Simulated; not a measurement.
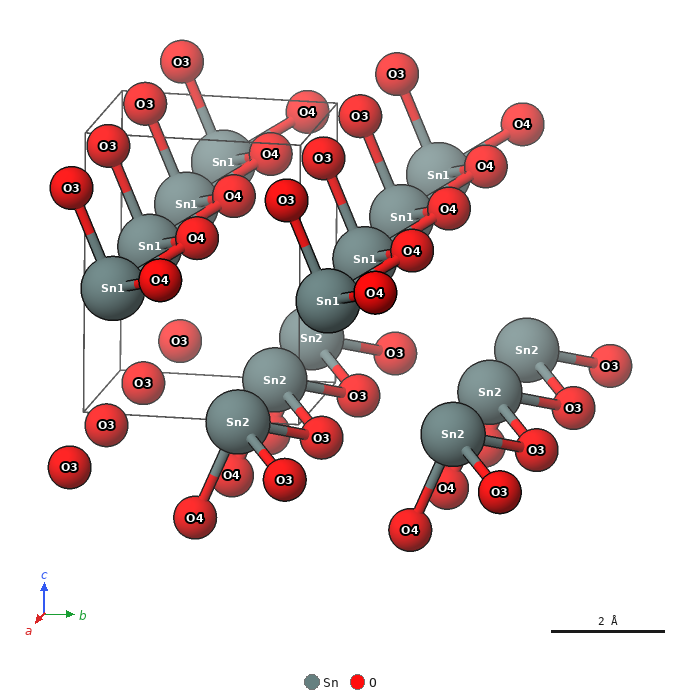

**Figure 1.** The structure (ball-and-stick view of the cell of the calculation, set on other vectors, repeated 3 × 2 × 1, seen slightly off an axis; bonded neighbours outside the cell are drawn too; atoms are numbered from 1 in the order of the input). Near neighbours in the crystal (not all of them lie inside the picture): Sn has 3 O at 1.94 to 2.01 Å; O has 3 Sn at 1.94 to 2.01 Å.

# SnO: a changed input and its effect

System: SnO (4 atoms in the cell).
Method of run A: DFT PBE+D3(BJ), scalar-relativistic, plane waves, PAW, no spin polarisation.

The structure derives from a Materials Project entry. Text and figures count atoms from 1; the logs count them from 0 in places.

**Input file, run A**
```yaml
crystal:
  lattice:
    - [2.9792751417, -0.0446891271, 0.0]
    - [-0.076389468, 5.0926312017, 0.0]
    - [0.0, 0.0, 3.9124910623]
  atoms:
    - { symbol: Sn, position: [0.0, 0.2345104856, 0.5269946555] }
    - { symbol: Sn, position: [0.5, 0.7654895144, 0.0269946555] }
    - { symbol: O, position: [0.0, 0.8836051479, 0.7230063445] }
    - { symbol: O, position: [0.5, 0.1163948521, 0.2230063445] }
basis:
  ecutwfc: 520.0
kpoints:
  mp_grid: { grid: [8, 6, 8] }
hamiltonian:
  xc: pbe
  dispersion: d3bj
scf:
  occupations: { method: gaussian, width: 0.05 }
output:
  forces: true
  stress: true
  eigenvalues: true
```

Command:
```bash
dft run input.yaml --threads 1 --pin off --max-ram 2048MiB --backend cpu --events-out ev --progress --plain --runs-dir out
```

Hardware: 1 thread of Intel Xeon (Granite Rapids), 32 GiB of memory available, shared host.

**Output, shortened to warnings, some set-up lines, iterations and results (run A)**
```
Basis set: ecut = 520 eV, 1607 PW (Γ), exchange–correlation on 48×80×60 points (8 copies of the dense FFT grid, shifted against one another)
Symmetry: 2 space group operations
k-points: 130 of 384 (time reversal used)
Initial density: superposition of atomic densities (neutral atoms: chi_scale 0, normalization atom), corrected by the library's trained network
[...]
SCF iter   1: F=—  HF=-13182.397099 eV  |F-HF|=—  |Δ(HF+E_count)|=         —  Δρ=4.88e-3  dr2=1.16e-2  ethr=1.77e-3  ⟨swp⟩=6.2  Hψ=14874  notcnv=0
SCF iter   2: F=—  HF=-13182.395613 eV  |F-HF|=—  |Δ(HF+E_count)|=   1.49e-3  Δρ=2.50e-3  dr2=1.90e-3  ethr=2.89e-5  ⟨swp⟩=2.8  Hψ=7110  notcnv=0
SCF iter   3: F=—  HF=-13182.395852 eV  |F-HF|=—  |Δ(HF+E_count)|=   2.39e-4  Δρ=5.47e-4  dr2=1.23e-4  ethr=4.75e-6  ⟨swp⟩=2.0  Hψ=4671  notcnv=0
SCF iter   4: F=—  HF=-13182.395869 eV  |F-HF|=—  |Δ(HF+E_count)|=   1.74e-5  Δρ=7.24e-5  dr2=1.75e-6  ethr=3.08e-7  ⟨swp⟩=2.3  Hψ=5092  notcnv=0
SCF iter   5: F=—  HF=-13182.395887 eV  |F-HF|=—  |Δ(HF+E_count)|=   1.76e-5  Δρ=2.13e-5  dr2=3.51e-7  ethr=4.38e-9  ⟨swp⟩=2.0  Hψ=5720  notcnv=0
SCF iter   6: F=-13182.395887 eV  HF=-13182.395887 eV  |F-HF|=2.74e-8  |Δ(HF+E_count)|=   4.04e-8  Δρ=7.70e-6  dr2=4.61e-8  ethr=2.50e-10  ⟨swp⟩=6.8  Hψ=14926  notcnv=0
SCF 1 converged in 6 iterations: F = -13182.395887 eV  dr2 = 4.61e-8
SCF converged after 6 iterations
Free energy (F): -13182.395887 eV
Harris-Foulkes:  -13182.395887 eV  (|F-HF|=2.74e-8)
Internal energy: -13182.395887 eV  (E = F + TS)
E sigma→0 (E₀):  -13182.395887 eV
Fermi energy:    12.410738 eV
--- Per-component energies (eV) ---
  E_band       = -104.247561
  E_kinetic    = 741.319468
  E_local      = -2465.967716  (includes V_loc(G=0)·N_el)
  E_nonlocal   = 35.184577
  E_hartree    = 1380.544141
  E_xc         = -916.914815
  E_vxc        = -386.263150  (∫ρ·V_xc dr)
  E_paw        = -8594.506813  (= ΣΔE_a)
  E_vpaw       = -789.615080  (= ΣTr[D̂ρ^β])
  E_aug_tail   = 0.001585  (compensation charges beyond the density's cutoff)
  E_ewald      = -3360.939950
  E_disp       = -1.116363  (pairwise vdW)
  E_smearing   = -0.000000  (= −TS)
  E_closure    = 0.000000  (closes the sum)
  Σ components = -13182.395887   (vs F -13182.395887, Δ=0.00e0)
--- Forces (eV/Å), atoms counted from 1 ---
  atom   1  Sn     0.31993250     4.90176370     1.14389921
  atom   2  Sn    -0.31993250    -4.90176370     1.14389921
  atom   3  O      0.19252601    -1.12010612    -1.14400443
  atom   4  O     -0.19252601     1.12010612    -1.14400443
  max |Σ_I F_I| component: 2.10e-4 eV/Å
--- Stress (GPa, compression-positive) ---
       39.585263       0.852477      -0.000000
        0.852476      40.474734       0.000000
       -0.000000       0.000000      29.078598
  P = ⅓ Tr σ = 36.3795 GPa (363.795 kbar)
```

For run B the input was changed thus:
```diff
-  mp_grid: { grid: [8, 6, 8] }
+  mp_grid: { grid: [8, 6, 8], shift: [0.5, 0.5, 0.5] }
+  n_extra_bands: 2
```

Predict how the results change.

The free energy of run B is 1.5 meV per atom lower, which comes mainly from the change of mesh; a solver setting shouldn't move a converged energy. The gap on the mesh goes from 0.78 to 1.31 eV. The SCF takes 7 iterations against 6. The irreducible k-points go from 130 to 96.

**Output, shortened to warnings, some set-up lines, iterations and results (run B)**
```
Basis set: ecut = 520 eV, 1607 PW (Γ), exchange–correlation on 48×80×60 points (8 copies of the dense FFT grid, shifted against one another)
Symmetry: 2 space group operations
k-points: 96 of 384 (time reversal used)
Initial density: superposition of atomic densities (neutral atoms: chi_scale 0, normalization atom), corrected by the library's trained network
[...]
SCF iter   1: F=—  HF=-13182.402795 eV  |F-HF|=—  |Δ(HF+E_count)|=         —  Δρ=4.73e-3  dr2=1.09e-2  ethr=1.77e-3  ⟨swp⟩=5.9  Hψ=9888  notcnv=0
SCF iter   2: F=—  HF=-13182.401635 eV  |F-HF|=—  |Δ(HF+E_count)|=   1.16e-3  Δρ=2.55e-3  dr2=2.16e-3  ethr=2.72e-5  ⟨swp⟩=2.3  Hψ=4582  notcnv=0
SCF iter   3: F=—  HF=-13182.402192 eV  |F-HF|=—  |Δ(HF+E_count)|=   5.57e-4  Δρ=1.86e-3  dr2=1.89e-3  ethr=5.40e-6  ⟨swp⟩=2.8  Hψ=4552  notcnv=0
SCF iter   4: F=—  HF=-13182.401777 eV  |F-HF|=—  |Δ(HF+E_count)|=   4.15e-4  Δρ=3.37e-4  dr2=4.81e-5  ethr=4.72e-6  ⟨swp⟩=2.0  Hψ=2954  notcnv=0
SCF iter   5: F=—  HF=-13182.401807 eV  |F-HF|=—  |Δ(HF+E_count)|=   3.05e-5  Δρ=6.93e-5  dr2=1.95e-6  ethr=1.20e-7  ⟨swp⟩=3.0  Hψ=4030  notcnv=0
SCF iter   6: F=—  HF=-13182.401808 eV  |F-HF|=—  |Δ(HF+E_count)|=   8.09e-7  Δρ=2.66e-5  dr2=2.13e-7  ethr=4.87e-9  ⟨swp⟩=2.3  Hψ=3677  notcnv=0
SCF iter   7: F=-13182.401808 eV  HF=-13182.401808 eV  |F-HF|=8.04e-10  |Δ(HF+E_count)|=   1.32e-7  Δρ=3.12e-6  dr2=4.54e-9  ethr=2.50e-10  ⟨swp⟩=6.2  Hψ=9857  notcnv=0
SCF 1 converged in 7 iterations: F = -13182.401808 eV  dr2 = 4.54e-9
SCF converged after 7 iterations
Free energy (F): -13182.401808 eV
Harris-Foulkes:  -13182.401808 eV  (|F-HF|=8.04e-10)
Internal energy: -13182.401808 eV  (E = F + TS)
E sigma→0 (E₀):  -13182.401808 eV
Fermi energy:    12.663413 eV
--- Per-component energies (eV) ---
  E_band       = -104.382511
  E_kinetic    = 741.267916
  E_local      = -2465.821708  (includes V_loc(G=0)·N_el)
  E_nonlocal   = 35.197032
  E_hartree    = 1380.472997
  E_xc         = -916.860229
  E_vxc        = -386.202851  (∫ρ·V_xc dr)
  E_paw        = -8594.603088  (= ΣΔE_a)
  E_vpaw       = -789.770879  (= ΣTr[D̂ρ^β])
  E_aug_tail   = 0.001585  (compensation charges beyond the density's cutoff)
  E_ewald      = -3360.939950
  E_disp       = -1.116363  (pairwise vdW)
  E_smearing   = -0.000000  (= −TS)
  E_closure    = -0.000000  (closes the sum)
  Σ components = -13182.401808   (vs F -13182.401808, Δ=0.00e0)
--- Forces (eV/Å), atoms counted from 1 ---
  atom   1  Sn     0.31950708     4.91478061     1.14731129
  atom   2  Sn    -0.31950708    -4.91478061     1.14731129
  atom   3  O      0.19130890    -1.12197580    -1.14728319
  atom   4  O     -0.19130890     1.12197580    -1.14728319
  max |Σ_I F_I| component: 5.62e-5 eV/Å
--- Stress (GPa, compression-positive) ---
       39.455721       0.868937      -0.000000
        0.868937      40.235268       0.000000
       -0.000000       0.000000      28.998785
  P = ⅓ Tr σ = 36.2299 GPa (362.299 kbar)
```

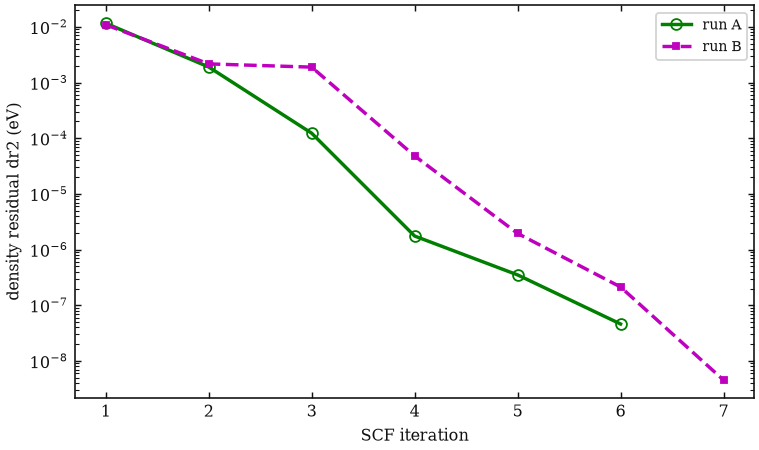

**Figure 2.** Convergence of the two runs: density residual dr2 against the SCF iteration. Run A takes 6 iterations in all, and run B takes 7.

**The two runs side by side**

| quantity | run A | run B |
| --- | --- | --- |
| outcome | converged | converged |
| free energy per atom (eV) | −3295.5990 | −3295.6005 |
| gap on the mesh (eV) | 0.78 | 1.31 |
| pressure (GPa) | 36.38 | 36.23 |
| largest force (eV/Å) | 5.044 | 5.057 |
| SCF iterations | 6 | 7 |
| irreducible k-points | 130 | 96 |
| plane waves at Γ | 1607 | 1607 |
| wall time (shared host) | 9.8 s | 7.2 s |

For both runs: The cell is under a pressure of 36 GPa at this level, so it is not at its equilibrium volume.
